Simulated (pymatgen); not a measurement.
# X-ray and neutron powder patterns of VS

VS, hexagonal, space group P6₃/mmc (No. 194), a = 3.340 Å and c = 5.785 Å. The two patterns below are simulations from the same structure, for Ag Kα radiation (0.5609 Å) and neutrons of 1.1545 Å (without magnetic scattering). The axis Q = 4π sin θ/λ doesn’t depend on the wavelength, so lines of the same planes stand at the same place.

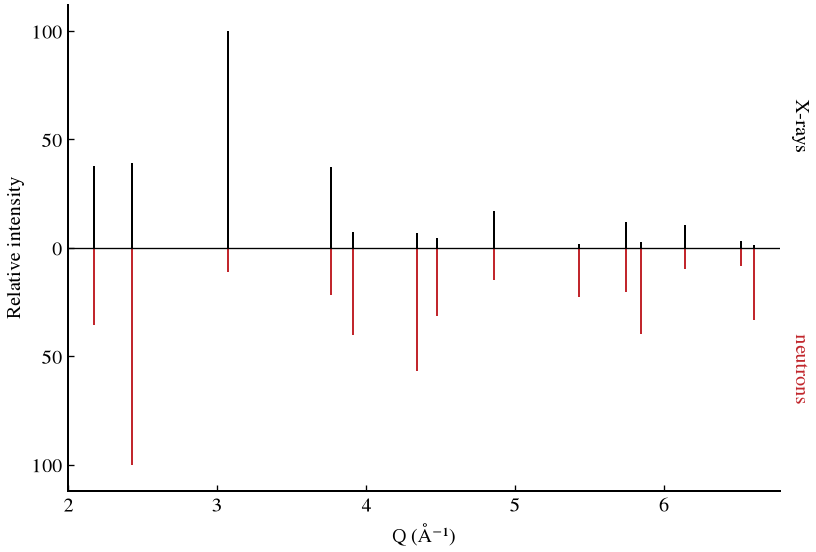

In the range that both cover, (102) (d = 2.045 Å) is the strongest line with X-rays and (101) (d = 2.587 Å) with neutrons. (101) goes from 39 % with X-rays to 100 % with neutrons. (102) goes from 100 % with X-rays to 11 % with neutrons. X-rays scatter from electrons, so V with 23 of them outweighs S with 16, and the atoms' scattering falls off towards high Q. Neutrons scatter from nuclei, without such a fall-off, and with scattering lengths that have nothing to do with the number of electrons: −0.4 fm for V and 2.8 fm for S. The negative sign of V means a phase opposite to that of the other nuclei. The X-ray pattern was computed with a B factor of 1.7 Å², the neutron pattern with the atoms at rest. Both patterns are scaled to their strongest line in the range shown; lines under about 0.5 % are missing.

What the underlying runs cost (pymatgen, VS), all on 1 thread of Arm Neoverse N1, shared host:

| run | wall time |
| --- | --- |
| X-ray powder pattern | 3.1 s |
| neutron powder pattern | 2.3 s |
